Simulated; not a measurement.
# What a change does: single-point calculation on LiB6N6

System: LiB6N6 (defect cell, 13 atoms in the cell, total charge +1).
Method of run A: DFT LDA+D3(BJ), scalar-relativistic, plane waves, PAW, PAW set soft_1, no spin polarisation.

The structure derives from a Materials Project entry. Text and figures count atoms from 1; the logs count them from 0 in places.

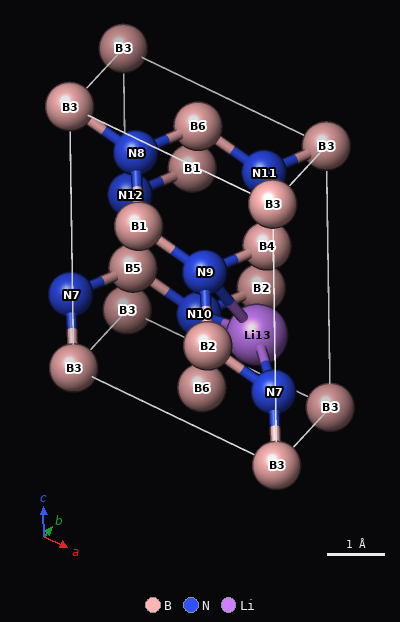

Figure 1. The structure as given in the input (ball-and-stick view of the cell of the calculation, seen slightly off an axis; atoms are numbered from 1 in the order of the input).

The input, run A:
```yaml
crystal:
  lattice:
    - [-1.2408931374, 3.5821499345, -2.9841496014]
    - [3.7226794122, 0.7164299869, 2.9841496014]
    - [2.4817862748, -2.8657199476, -2.9841496014]
  atoms:
    - { symbol: B, position: [0.3332959209, 1.60339e-05, 0.6666239096] }
    - { symbol: B, position: [0.6666292542, 1.60339e-05, 0.3332905763] }
    - { symbol: B, position: [0.9999625876, 1.60339e-05, 0.9999572429] }
    - { symbol: B, position: [0.8332959209, 0.5000160339, 0.6666239096] }
    - { symbol: B, position: [0.1666292542, 0.5000160339, 0.3332905763] }
    - { symbol: B, position: [0.4999625876, 0.5000160339, 0.9999572429] }
    - { symbol: "N", position: [0.9455322458, 0.1662004661, 0.2234654237] }
    - { symbol: "N", position: [0.2788655791, 0.1662004661, 0.8901320904] }
    - { symbol: "N", position: [0.6121989124, 0.1662004661, 0.5567987571] }
    - { symbol: "N", position: [0.4455322458, 0.6662004661, 0.2234654237] }
    - { symbol: "N", position: [0.7788655791, 0.6662004661, 0.8901320904] }
    - { symbol: "N", position: [0.1121989124, 0.6662004661, 0.5567987571] }
    - { symbol: Li, position: [0.7777403653, 0.5000160339, 1.3055127985] }
total_charge: 1
basis:
  ecutwfc: 420
kpoints:
  mp_grid: { grid: [6, 6, 4] }
hamiltonian:
  xc: lda
  pseudopotentials: { kind: paw, paw: { folder: soft_1 } }
  dispersion: d3bj
scf:
  occupations: { method: gaussian, width: 0.05 }
output:
  forces: true
  stress: true
  eigenvalues: true
  write_density: true
  write_potential: true
  elf: true
  volumetric_format: npy
```

Command:
```bash
dft run input.yaml --threads 4 --pin off --max-ram 8192MiB --backend cpu --events-out ev --progress --plain --runs-dir out
```

Hardware: 4 threads of Intel Xeon (Sapphire Rapids), 32 GiB of memory available, shared host.

Output, shortened to warnings, some set-up lines, iterations and results (run A):
```
Warning: [file] the record states the generating functional pbe (its physics header spells it `PBE`), which answers neither for hamiltonian.xc's functional nor for the lda family's — results may be inconsistent (PPs are generated against a specific XC)
Warning: [file] the record states the generating functional pbe (its physics header spells it `PBE`), which answers neither for hamiltonian.xc's functional nor for the lda family's — results may be inconsistent (PPs are generated against a specific XC)
Warning: [file] the record states the generating functional pbe (its physics header spells it `PBE`), which answers neither for hamiltonian.xc's functional nor for the lda family's — results may be inconsistent (PPs are generated against a specific XC)
Warning: the engine holds no damping parameters fitted to this dispersion correction and functional, so the run takes those fitted to pbe (hamiltonian.dispersion, under Limitations)
Basis set: ecut = 420 eV, 1853 PW (Γ)
Symmetry: 1 space group operations
k-points: 76 of 144 (time reversal used)
Initial density: superposition of atomic densities (chi_scale 0.1, normalization cell, long waves kept (reshape's long-wave potential 0.03 eV rms))
[...]
SCF iter   1: F=—  HF=-3380.186123 eV  |F-HF|=—  |Δ(HF+E_count)|=         —  Δρ=1.71e-1  dr2=2.76e1  ethr=3.10e-3  ⟨swp⟩=6.1  Hψ=13727  notcnv=0  defer=122
SCF iter   2: F=—  HF=-3371.138102 eV  |F-HF|=—  |Δ(HF+E_count)|=    9.05e0  Δρ=6.83e-2  dr2=4.05e0  ethr=3.10e-3  ⟨swp⟩=4.0  Hψ=7402  notcnv=0  defer=605
SCF iter   3: F=—  HF=-3369.596469 eV  |F-HF|=—  |Δ(HF+E_count)|=    1.54e0  Δρ=2.47e-2  dr2=6.46e-1  ethr=3.10e-3  ⟨swp⟩=2.6  Hψ=4600  notcnv=0  defer=605
SCF iter   4: F=—  HF=-3369.331872 eV  |F-HF|=—  |Δ(HF+E_count)|=   2.65e-1  Δρ=4.00e-3  dr2=1.20e-2  ethr=1.29e-3  ⟨swp⟩=2.9  Hψ=5276  notcnv=0  defer=590
SCF iter   5: F=—  HF=-3369.332882 eV  |F-HF|=—  |Δ(HF+E_count)|=   1.01e-3  Δρ=1.66e-3  dr2=2.25e-3  ethr=2.40e-5  ⟨swp⟩=2.4  Hψ=4439  notcnv=0  defer=587
SCF iter   6: F=—  HF=-3369.332647 eV  |F-HF|=—  |Δ(HF+E_count)|=   2.35e-4  Δρ=5.06e-4  dr2=2.15e-4  ethr=4.50e-6  ⟨swp⟩=2.0  Hψ=4119  notcnv=0  defer=587
SCF iter   7: F=—  HF=-3369.332620 eV  |F-HF|=—  |Δ(HF+E_count)|=   2.67e-5  Δρ=8.44e-5  dr2=3.90e-6  ethr=4.29e-7  ⟨swp⟩=2.0  Hψ=3801  notcnv=0  defer=587
SCF iter   8: F=—  HF=-3369.332622 eV  |F-HF|=—  |Δ(HF+E_count)|=   1.94e-6  Δρ=2.31e-5  dr2=4.25e-7  ethr=7.80e-9  ⟨swp⟩=2.1  Hψ=4328  notcnv=0  defer=587
SCF iter   9: F=-3369.332622 eV  HF=-3369.332622 eV  |F-HF|=2.44e-8  |Δ(HF+E_count)|=   6.07e-8  Δρ=7.15e-6  dr2=3.95e-8  ethr=2.00e-10  ⟨swp⟩=18.4  Hψ=25510  notcnv=0
SCF 1 converged in 9 iterations: F = -3369.332622 eV  dr2 = 3.95e-8
SCF converged after 9 iterations
Free energy (F): -3369.332622 eV
Harris-Foulkes:  -3369.332622 eV  (|F-HF|=2.44e-8)
Internal energy: -3369.332622 eV  (E = F + TS)
E sigma→0 (E₀):  -3369.332622 eV
Fermi energy:    8.212062 eV
--- Per-component energies (eV) ---
  E_band       = -113.281635
  E_kinetic    = 1106.410465
  E_local      = -1743.429543  (includes V_loc(G=0)·N_el)
  E_nonlocal   = 252.379761
  E_hartree    = 562.140824
  E_xc         = -551.091928
  E_vxc        = -683.612724  (∫ρ·V_xc dr)
  E_paw        = -1174.245997  (= ΣΔE_a)
  E_vpaw       = -169.318669  (= ΣTr[D̂ρ^β])
  E_aug_tail   = 0.006010  (compensation charges beyond the density's cutoff)
  E_ewald      = -1819.903243
  E_disp       = -2.354241  (pairwise vdW)
  E_core_change = 0.755270  (= ΣΔE_core)
  E_smearing   = -0.000000  (= −TS)
  E_closure    = -0.000000  (closes the sum)
  E_deformation_potential = 17.134041  (in the stress; not in F)
  Σ components = -3369.332622   (vs F -3369.332622, Δ=0.00e0)
--- Forces (eV/Å), atoms counted from 1 ---
  atom   1  B      0.60932619    -0.05285000    -0.06491217
  atom   2  B     -0.37171186    -0.20855987    -0.34605071
  atom   3  B      0.01574722     0.46753362     0.32718446
  atom   4  B      1.78848682    -1.96780077    -3.29672331
  atom   5  B     -0.70218617     1.57911106    -1.90846334
  atom   6  B     -0.94778517    -0.32016503     3.59030874
  atom   7  N      0.69629727    -0.19988984     0.35568377
  atom   8  N      0.11078711     0.11791493    -0.29462594
  atom   9  N      0.24285790     0.63312288     0.48654799
  atom  10  N     -0.11071506     0.16732928    -0.55253716
  atom  11  N      0.06280412    -0.24914019    -0.50835887
  atom  12  N      1.02000139     0.68093660    -1.31442303
  atom  13  Li    -2.41390330    -0.64753519     3.52632824
  max |Σ_I F_I| component: 4.13e-5 eV/Å
--- Stress (GPa, compression-positive) ---
       16.596568      -1.045155      -7.250513
       -1.045155      17.330636      -2.010573
       -7.250513      -2.010573      26.335873
  P = ⅓ Tr σ = 20.0877 GPa (200.877 kbar)
```

For run B the input was changed thus:
```diff
-    - { symbol: Li, position: [0.7777403653, 0.5000160339, 1.3055127985] }
+    - { symbol: Li, position: [0.8055181431, 0.5000160339, 1.2777350207] }
```

Predict how the results change.

With the same functional and potentials, run B lies 0.5 meV per atom higher. The number of SCF iterations is the same.

Output, shortened to warnings, some set-up lines, iterations and results (run B):
```
Warning: [file] the record states the generating functional pbe (its physics header spells it `PBE`), which answers neither for hamiltonian.xc's functional nor for the lda family's — results may be inconsistent (PPs are generated against a specific XC)
Warning: [file] the record states the generating functional pbe (its physics header spells it `PBE`), which answers neither for hamiltonian.xc's functional nor for the lda family's — results may be inconsistent (PPs are generated against a specific XC)
Warning: [file] the record states the generating functional pbe (its physics header spells it `PBE`), which answers neither for hamiltonian.xc's functional nor for the lda family's — results may be inconsistent (PPs are generated against a specific XC)
Warning: the engine holds no damping parameters fitted to this dispersion correction and functional, so the run takes those fitted to pbe (hamiltonian.dispersion, under Limitations)
Basis set: ecut = 420 eV, 1853 PW (Γ)
Symmetry: 1 space group operations
k-points: 76 of 144 (time reversal used)
Initial density: superposition of atomic densities (chi_scale 0.1, normalization cell, long waves kept (reshape's long-wave potential 0.03 eV rms))
[...]
SCF iter   1: F=—  HF=-3380.176073 eV  |F-HF|=—  |Δ(HF+E_count)|=         —  Δρ=1.71e-1  dr2=2.76e1  ethr=3.10e-3  ⟨swp⟩=6.0  Hψ=13708  notcnv=0  defer=111
SCF iter   2: F=—  HF=-3371.131037 eV  |F-HF|=—  |Δ(HF+E_count)|=    9.05e0  Δρ=6.84e-2  dr2=4.05e0  ethr=3.10e-3  ⟨swp⟩=4.0  Hψ=7398  notcnv=0  defer=605
SCF iter   3: F=—  HF=-3369.589247 eV  |F-HF|=—  |Δ(HF+E_count)|=    1.54e0  Δρ=2.47e-2  dr2=6.45e-1  ethr=3.10e-3  ⟨swp⟩=2.6  Hψ=4589  notcnv=0  defer=605
SCF iter   4: F=—  HF=-3369.324835 eV  |F-HF|=—  |Δ(HF+E_count)|=   2.64e-1  Δρ=3.99e-3  dr2=1.20e-2  ethr=1.29e-3  ⟨swp⟩=2.8  Hψ=5270  notcnv=0  defer=590
SCF iter   5: F=—  HF=-3369.325874 eV  |F-HF|=—  |Δ(HF+E_count)|=   1.04e-3  Δρ=1.66e-3  dr2=2.25e-3  ethr=2.39e-5  ⟨swp⟩=2.4  Hψ=4418  notcnv=0  defer=590
SCF iter   6: F=—  HF=-3369.325634 eV  |F-HF|=—  |Δ(HF+E_count)|=   2.41e-4  Δρ=5.06e-4  dr2=2.15e-4  ethr=4.49e-6  ⟨swp⟩=2.0  Hψ=4114  notcnv=0  defer=590
SCF iter   7: F=—  HF=-3369.325608 eV  |F-HF|=—  |Δ(HF+E_count)|=   2.61e-5  Δρ=8.41e-5  dr2=3.94e-6  ethr=4.30e-7  ⟨swp⟩=2.0  Hψ=3753  notcnv=0  defer=590
SCF iter   8: F=—  HF=-3369.325612 eV  |F-HF|=—  |Δ(HF+E_count)|=   3.97e-6  Δρ=2.30e-5  dr2=4.16e-7  ethr=7.88e-9  ⟨swp⟩=2.1  Hψ=4296  notcnv=0  defer=590
SCF iter   9: F=-3369.325611 eV  HF=-3369.325612 eV  |F-HF|=2.67e-8  |Δ(HF+E_count)|=   5.47e-8  Δρ=7.35e-6  dr2=4.18e-8  ethr=2.00e-10  ⟨swp⟩=18.3  Hψ=25286  notcnv=0
SCF 1 converged in 9 iterations: F = -3369.325611 eV  dr2 = 4.18e-8
SCF converged after 9 iterations
Free energy (F): -3369.325611 eV
Harris-Foulkes:  -3369.325612 eV  (|F-HF|=2.67e-8)
Internal energy: -3369.325611 eV  (E = F + TS)
E sigma→0 (E₀):  -3369.325611 eV
Fermi energy:    8.202578 eV
--- Per-component energies (eV) ---
  E_band       = -113.284149
  E_kinetic    = 1106.410077
  E_local      = -1743.427018  (includes V_loc(G=0)·N_el)
  E_nonlocal   = 252.380933
  E_hartree    = 562.138052
  E_xc         = -551.091746
  E_vxc        = -683.612484  (∫ρ·V_xc dr)
  E_paw        = -1174.246225  (= ΣΔE_a)
  E_vpaw       = -169.319148  (= ΣTr[D̂ρ^β])
  E_aug_tail   = 0.006010  (compensation charges beyond the density's cutoff)
  E_ewald      = -1819.903243
  E_disp       = -2.347721  (pairwise vdW)
  E_core_change = 0.755270  (= ΣΔE_core)
  E_smearing   = -0.000000  (= −TS)
  E_closure    = -0.000000  (closes the sum)
  E_deformation_potential = 17.134041  (in the stress; not in F)
  Σ components = -3369.325611   (vs F -3369.325611, Δ=0.00e0)
--- Forces (eV/Å), atoms counted from 1 ---
  atom   1  B      0.57627811     0.02284025    -0.04263039
  atom   2  B     -0.30316564    -0.40604080    -0.38344438
  atom   3  B      0.00251751     0.53589510     0.32762392
  atom   4  B      1.01278263    -1.40627835    -1.90636772
  atom   5  B     -0.79692775     2.53172343    -3.29888080
  atom   6  B     -0.76404296    -0.64959425     3.59043051
  atom   7  N      0.74746319    -0.08583051     0.42746301
  atom   8  N      0.10924527     0.10698603    -0.29666147
  atom   9  N      0.13568057     0.63396684     0.41786499
  atom  10  N     -0.15691006     0.15446478    -0.51103991
  atom  11  N      0.13642053    -0.24129939    -0.55729269
  atom  12  N      1.03621825     0.62192860    -1.30724850
  atom  13  Li    -1.73553976    -1.81876896     3.54013687
  max |Σ_I F_I| component: 4.66e-5 eV/Å
--- Stress (GPa, compression-positive) ---
       15.872252      -0.730633      -5.479511
       -0.730633      17.680467      -5.150026
       -5.479511      -5.150026      26.275886
  P = ⅓ Tr σ = 19.9429 GPa (199.429 kbar)
```

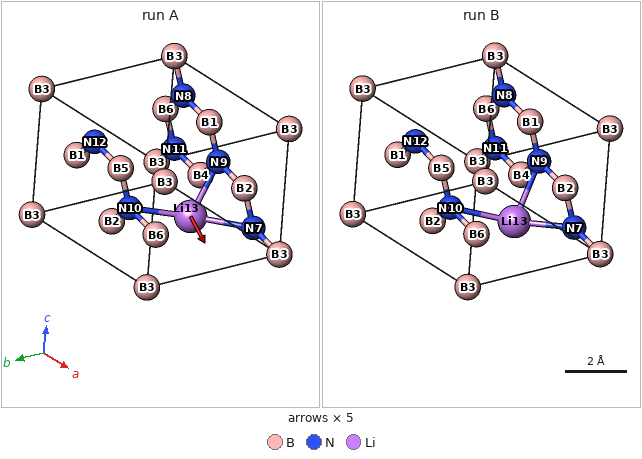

Figure 2. The two input geometries at one scale (ball-and-stick view of the cell of the calculation, seen at an oblique angle). The red arrows on the first give the shifts of the atoms relative to the cell, magnified 5 times. The largest move is that of Li13, 0.21 Å. N and B stay in place. The lattice vectors keep their values. Among the contacts that change: N7–Li13 2.159 → 2.037 Å, N9–Li13 2.037 → 2.159 Å, N11–Li13 2.213 → 2.094 Å, N10–Li13 2.094 → 2.213 Å.

The two runs side by side:

```csv
quantity,run A,run B
outcome,converged,converged
free energy per atom (eV),−259.1794,−259.1789
gap on the mesh (eV),3.74,3.74
largest force (eV/Å),4.322,4.342
SCF iterations,9,9
irreducible k-points,76,76
plane waves at Γ,1853,1853
wall time (shared host),7 s,7 s
```

For both runs: Warnings: the PAW datasets were made with another functional; the dispersion correction has no parameters fitted for this combination and takes those fitted for PBE.
